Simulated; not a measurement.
# The cluster Sn₂O: a spread of methods and bases

How do the results and run time of the cluster Sn₂O respond when the settings are drawn wide?

Program: an electronic-structure code, Gaussian basis. Level of theory: the settings change from run to run. These are calculated values, not measurements.

5 further runs of the same task are left out: 1 for a known fault of the program, 1 that didn't finish, 3 set aside as unsound or not needed.

## 1. The molecule

An earlier PBE-D4 in a triple-zeta def2 set relaxation fixed the geometry. Sn takes a core potential in def2 sets; no spin-orbit term is included.

3 atoms, charge 0, spin multiplicity 1.

Atoms are counted from 1 here; the program's logs count them from 0.

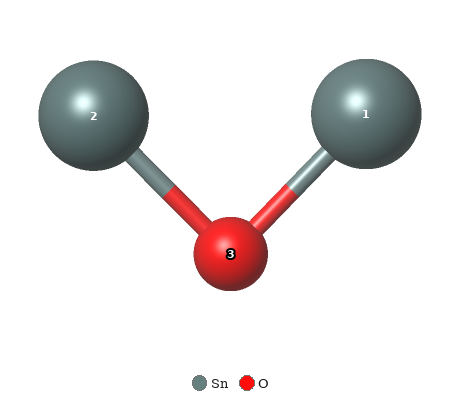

The structure; tin teal, oxygen red; atoms are numbered from 1 in the order of the file.

## 2. B97M-V/def2-mTZVPP

This run has charge -1, multiplicity 2.

in.yaml reads:

```yaml
crystal:
  periodic: [false, false, false]
  atoms:
    - {symbol: Sn, position_ang: [-0.989266, 0.282866, 1.114269]}
    - {symbol: Sn, position_ang: [1.298867, -0.724435, -0.298831]}
    - {symbol: O, position_ang: [-0.309611, 0.441569, -0.815439]}
basis:
  gaussian: {orbitals: def2-mTZVPP}
total_charge: -1
magnetization: {spin_polarized: true, initial_magnetization: 1}
hamiltonian: {xc: {name: B97M-V}}
scf: {omitted_lower_state_checks: [starts]}
```

Command:

```sh
> dft run in.yaml --threads 2 --pin off --events-out ev --progress --plain --max-ram 4352MiB
```

The log of the run:

```text
Functional definition: B97M-V
  name "B97M-V"
  cite "Mardirossian & Head-Gordon, J. Chem. Phys. 142, 074111 (2015) doi:10.1063/1.4907719"
  cite "Becke, J. Chem. Phys. 107, 8554 (1997) doi:10.1063/1.475007"
  cite "Vydrov & Van Voorhis, J. Chem. Phys. 133, 244103 (2010) doi:10.1063/1.3521275"
  # Of w^i u^j: cxij and so on, Table III.
  parameter cx00 = 1.000
  parameter cx01 = 1.308
  parameter cx02 = 1.901
  parameter cx10 = 0.416
  parameter cx11 = 3.070
  parameter css00 = 1.000
  parameter css02 = -1.855
  parameter css10 = -5.668
  parameter css32 = -20.497
  parameter css42 = -20.364
  parameter cos00 = 1.000
  parameter cos01 = 1.573
  parameter cos03 = -6.298
  parameter cos10 = 2.535
  parameter cos32 = -6.427
  parameter b = 6.0
  parameter c = 0.01
  gx(w, u) = cx00 + cx01*u + cx02*u^2 + (cx10 + cx11*u)*w
  gss(w, u) = css00 + css02*u^2 + css10*w + (css32*w^3 + css42*w^4)*u^2
  gos(w, u) = cos00 + cos01*u + cos03*u^3 + cos10*w + cos32*w^3*u^2
  exchange = spin_sum(e_x_unif_s*gx(b97_w, b97_u_x))
  correlation = spin_sum(e_c_pw_mod_same_spin*gss(b97_w, b97_u_same))
      + integral(e_c_pw_mod_opposite_spin*gos(b97_w_opposite, b97_u_opposite)) + vv10(b, c)
these checks for a lower state are left out or cut short: starts
905 factors; their error is unknown
mean field evaluation 1: about -13711.2428 eV, gradient 8.2e0 eV
mean field evaluation 2: about -13711.2366 eV, gradient 7.9e0 eV
mean field evaluation 4: about -13711.5773 eV, gradient 1.0e0 eV
mean field evaluation 8: about -13711.5866 eV, gradient 1.0e-1 eV
mean field evaluation 16: about -13711.5806 eV, gradient 6.0e-5 eV
mean field -13711.58057410 eV, -503.8912920551 hartree, gradient 1.5e-5 eV, S^2 0.752899; 0 other end points of the search recorded, 0 dependent functions left out
reference -13711.58061965 eV, -503.8912937290 hartree; 27, 26 occupied and 69, 70 virtual orbitals, 905 factors
Total energy: -13711.58061965 eV, -503.8912937290 hartree
Checks for a lower state left out: starts
```

It took 7.5 s on 2 threads of Arm Neoverse V2, shared host.

⟨S²⟩ 0.753.

## 3. B3LYP/x2c-TZVPPall

Options: multiplicity 3, restricted open-shell orbitals.

in.yaml reads:

```yaml
crystal:
  periodic: [false, false, false]
  atoms:
    - {symbol: Sn, position_ang: [-0.989266, 0.282866, 1.114269]}
    - {symbol: Sn, position_ang: [1.298867, -0.724435, -0.298831]}
    - {symbol: O, position_ang: [-0.309611, 0.441569, -0.815439]}
basis:
  gaussian: {orbitals: x2c-TZVPPall}
magnetization: {spin_polarized: false, initial_magnetization: 2}
hamiltonian: {xc: {name: B3LYP}}
scf: {omitted_lower_state_checks: [starts]}
output: {forces: true}
```

Same command.

The log of the run:

```text
Functional definition: B3LYP
  name "B3LYP"
  cite "Stephens, Devlin, Chabalowski & Frisch, J. Phys. Chem. 98, 11623 (1994) doi:10.1021/j100096a001"
  cite "Becke, Phys. Rev. A 38, 3098 (1988) doi:10.1103/PhysRevA.38.3098"
  cite "Lee, Yang & Parr, Phys. Rev. B 37, 785 (1988) doi:10.1103/PhysRevB.37.785"
  cite "Vosko, Wilk & Nusair, Can. J. Phys. 58, 1200 (1980) doi:10.1139/p80-159"
  parameter a0 = 0.2
  parameter ax = 0.72
  parameter ac = 0.81
  exchange = (1 - a0 - ax)*slater_x + ax*b88_x + a0*exact_x
  correlation = (1 - ac)*vwn_rpa_c + ac*lyp_c
these checks for a lower state are left out or cut short: starts
1369 factors; integrals over basis functions are off by at most 7.9e-4 eV
mean field evaluation 1: about -338192.7645 eV, gradient 7.6e1 eV
mean field evaluation 2: about -338192.7851 eV, gradient 7.6e1 eV
mean field evaluation 4: about -338199.2146 eV, gradient 4.4e1 eV
mean field evaluation 8: about -338204.0194 eV, gradient 2.9e0 eV
mean field evaluation 16: about -338204.0448 eV, gradient 1.4e-2 eV
mean field -338204.04479749 eV, -12428.7694033726 hartree, gradient 3.3e-5 eV, S^2 2.000000; 0 other end points of the search recorded, 0 dependent functions left out
the calculation of the forces begins
reference -338204.04499304 eV, -12428.7694105588 hartree; 55, 53 occupied and 96, 98 virtual orbitals, 1369 factors
Total energy: -338204.04499304 eV, -12428.7694105588 hartree
Relativity: scalar
Atom 0 at    -0.989266     0.282866     1.114269 Å, force    -0.050755     0.084579    -0.173880 eV/Å
Atom 1 at     1.298867    -0.724435    -0.298831 Å, force    -0.078334     0.097531    -0.159522 eV/Å
Atom 2 at    -0.309611     0.441569    -0.815439 Å, force     0.129089    -0.182111     0.333402 eV/Å
Dipole moment:     0.118496    -0.169382     0.313348 e Å
Checks for a lower state left out: starts
```

It took 10 s on 2 threads of Arm Neoverse V2, shared host; peak memory 0.59 GiB.

Largest force 0.401 eV/Å, dipole 1.80 D.

## 4. RPBE/x2c-TZVPPall

Options: charge +1, multiplicity 2, D3(BJ) dispersion, the search for lower states set to off.

in.yaml reads:

```yaml
crystal:
  periodic: [false, false, false]
  atoms:
    - {symbol: Sn, position_ang: [-0.989266, 0.282866, 1.114269]}
    - {symbol: Sn, position_ang: [1.298867, -0.724435, -0.298831]}
    - {symbol: O, position_ang: [-0.309611, 0.441569, -0.815439]}
basis:
  gaussian: {orbitals: x2c-TZVPPall}
total_charge: 1
magnetization: {spin_polarized: true, initial_magnetization: 1}
hamiltonian: {xc: {name: RPBE}, dispersion: d3bj}
scf: {lower_state_search: off}
```

The command is unchanged.

The log of the run:

```text
Functional definition: RPBE
  name "RPBE"
  cite "Hammer, Hansen & Nørskov, Phys. Rev. B 59, 7413 (1999) doi:10.1103/PhysRevB.59.7413"
  cite "Perdew, Burke & Ernzerhof, Phys. Rev. Lett. 77, 3865 (1996) doi:10.1103/PhysRevLett.77.3865"
  parameter kappa = 0.804
  parameter beta = 0.06672455060314922
  exchange = rpbe_x(kappa = kappa, mu = beta*pi^2/3)
  correlation = pbe_c(beta = beta)
these checks for a lower state are left out or cut short: stability, starts, cluster_reference, orbital_swaps, neighbouring_geometries, increment
1287 factors; their error is unknown
mean field evaluation 1: about -338154.9423 eV, gradient 9.6e1 eV
mean field evaluation 2: about -337827.4840 eV, gradient 1.7e2 eV
mean field evaluation 4: about -338174.3255 eV, gradient 6.7e1 eV
mean field evaluation 8: about -338190.1316 eV, gradient 1.8e0 eV
mean field evaluation 16: about -338190.1215 eV, gradient 8.3e-4 eV
mean field -338190.12147387 eV, -12428.2577306670 hartree, gradient 2.0e-6 eV, S^2 0.753233; 0 other end points of the search recorded, 0 dependent functions left out
reference -338190.12150558 eV, -12428.2577318324 hartree; 54, 53 occupied and 97, 98 virtual orbitals, 1287 factors
Total energy: -338191.22452198 eV, -12428.2982669374 hartree
Relativity: scalar
Checks for a lower state left out: stability, starts, cluster_reference, orbital_swaps, neighbouring_geometries, increment
```

It took 2 s on 2 threads of Arm Neoverse V2, shared host.

⟨S²⟩ 0.753.

## 5. B2PLYP/def2-mTZVP

Set apart from the defaults: a grid of angular degree 11.

in.yaml reads:

```yaml
crystal:
  periodic: [false, false, false]
  atoms:
    - {symbol: Sn, position_ang: [-0.989266, 0.282866, 1.114269]}
    - {symbol: Sn, position_ang: [1.298867, -0.724435, -0.298831]}
    - {symbol: O, position_ang: [-0.309611, 0.441569, -0.815439]}
basis:
  gaussian: {orbitals: def2-mTZVP, final_grid: {core_spheres: 5, valence_spheres: 4, degree: 11}}
hamiltonian: {xc: {name: B2PLYP}}
scf: {omitted_lower_state_checks: [starts]}
```

The command is unchanged.

The log of the run:

```text
Functional definition: B2PLYP
  name "B2PLYP"
  cite "Grimme, J. Chem. Phys. 124, 034108 (2006) doi:10.1063/1.2148954"
  cite "Becke, Phys. Rev. A 38, 3098 (1988) doi:10.1103/PhysRevA.38.3098"
  cite "Lee, Yang & Parr, Phys. Rev. B 37, 785 (1988) doi:10.1103/PhysRevB.37.785"
  parameter a = 0.53
  parameter c = 0.27
  exchange = (1 - a)*b88_x + a*exact_x
  correlation = (1 - c)*lyp_c + c*(mp2_os + mp2_ss)
these checks for a lower state are left out or cut short: starts
1070 factors; integrals over basis functions are off by at most 2.6e-4 eV
mean field evaluation 1: about -13682.9131 eV, gradient 6.4e1 eV
mean field evaluation 2: about -13682.9633 eV, gradient 6.4e1 eV
mean field evaluation 4: about -13690.8078 eV, gradient 1.1e1 eV
mean field evaluation 8: about -13691.2271 eV, gradient 6.1e-1 eV
mean field evaluation 16: about -13691.2282 eV, gradient 8.7e-4 eV
mean field -13691.22822492 eV, -503.1433570179 hartree, gradient 5.5e-6 eV, S^2 0.000000; 0 other end points of the search recorded, 0 dependent functions left out; unrestricted orbitals would lower it
9 core orbitals not correlated: weight in the atoms' cores, before any rotation towards them, 1.000 or more for the frozen orbitals, at most 0.000 for the correlated occupied ones
reference -13691.22835543 eV, -503.1433618141 hartree; 17, 17 occupied and 70, 70 virtual orbitals, 1070 factors
second order -16.98385661 eV of doubles, -0.00000000 eV of singles
Total energy: -13695.81399671 eV, -503.3118810231 hartree
Checks for a lower state left out: starts
```

Run time: 1.4 s. Hardware: 2 threads of Arm Neoverse V2, shared host.

## 6. rPW86-PBE/def2-TZVPP

Options: atoms shaken by 0.03 Å, rVV10 dispersion.

in.yaml reads:

```yaml
crystal:
  periodic: [false, false, false]
  atoms:
    - {symbol: Sn, position_ang: [-1.004909, 0.287292, 1.124531]}
    - {symbol: Sn, position_ang: [1.324921, -0.745181, -0.305094]}
    - {symbol: O, position_ang: [-0.292585, 0.422018, -0.816570]}
basis:
  gaussian: {orbitals: def2-TZVPP}
hamiltonian: {xc: {name: rPW86-PBE}, dispersion: rvv10}
scf: {omitted_lower_state_checks: [starts]}
output: {forces: true}
```

Launched as before.

The log of the run:

```text
Functional definition: rPW86-PBE+rVV10
  name "rPW86-PBE+rVV10"
  cite "Murray, Lee & Langreth, J. Chem. Theory Comput. 5, 2754 (2009) doi:10.1021/ct900365q"
  cite "Perdew, Burke & Ernzerhof, Phys. Rev. Lett. 77, 3865 (1996) doi:10.1103/PhysRevLett.77.3865"
  cite "Vydrov & Van Voorhis, J. Chem. Phys. 133, 244103 (2010) doi:10.1063/1.3521275"
  cite "Sabatini, Gorni & de Gironcoli, Phys. Rev. B 87, 041108(R) (2013) doi:10.1103/PhysRevB.87.041108"
  parent "pbe"
  exchange = rpw86_x
  correlation = pbe_c + rvv10(6.3, 0.0093)
these checks for a lower state are left out or cut short: starts
927 factors; their error is unknown
mean field evaluation 1: about -13708.0949 eV, gradient 8.6e1 eV
mean field evaluation 2: about -13473.4762 eV, gradient 2.3e2 eV
mean field evaluation 4: about -13721.1096 eV, gradient 2.5e1 eV
mean field evaluation 8: about -13722.1476 eV, gradient 2.7e-1 eV
mean field evaluation 16: about -13722.1419 eV, gradient 1.2e-4 eV
mean field -13722.14187297 eV, -504.2794126300 hartree, gradient 1.7e-5 eV, S^2 0.000000; 0 other end points of the search recorded, 0 dependent functions left out
the calculation of the forces begins
reference -13722.14196507 eV, -504.2794160145 hartree; 26, 26 occupied and 105, 105 virtual orbitals, 927 factors
Total energy: -13722.14196507 eV, -504.2794160145 hartree
Atom 0 at    -1.004909     0.287292     1.124531 Å, force     0.152120    -0.057852    -0.125268 eV/Å
Atom 1 at     1.324921    -0.745181    -0.305094 Å, force    -0.070099     0.012436     0.105221 eV/Å
Atom 2 at    -0.292585     0.422018    -0.816570 Å, force    -0.082021     0.045416     0.020048 eV/Å
Dipole moment:     0.122485    -0.176792     0.333947 e Å
Checks for a lower state left out: starts
```

It took 4.6 s on 2 threads of Arm Neoverse V2, shared host.

Largest force 0.205 eV/Å, dipole 1.91 D.

(Continued in part 2 of 2.)
